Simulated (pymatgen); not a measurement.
# Li₃Cu₂O₄ in two crystal structures

Li₃Cu₂O₄ is shown here in two structures: monoclinic C2 with a = 4.680 Å, b = 9.462 Å, c = 4.703 Å and β = 106.1°, and monoclinic Cm with a = 9.932 Å, b = 2.758 Å, c = 7.151 Å and β = 118.2°; both cells were computed by DFT. Both patterns are computed, not measured: kinematic X-ray intensities for Co Kα₁ radiation (1.7890 Å) from 5° to 50°, with the atoms at rest and neutral spherical atoms. Lines under 0.5 % of the strongest are left out.

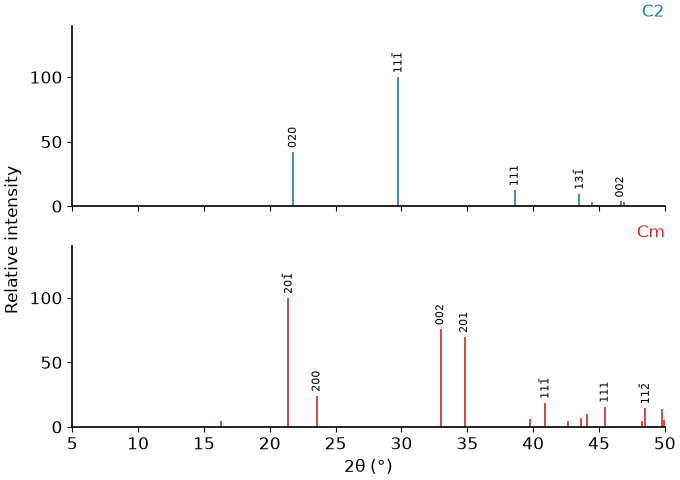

A line at 29.74° (100 %) points to C2: Cm has none within 0.6° of it. A line at 32.99° (76 %) points to Cm: C2 has none within 0.6° of it. The C2 form takes 11.1 Å³ an atom, the Cm form 9.6 Å³. The simulation doesn't tell which of the two is stable.

Run times and hardware (pymatgen, X-ray powder pattern, Li3Cu2O4): 2 runs, 1.5 s each, on 1 thread of Arm Neoverse V1, shared host.
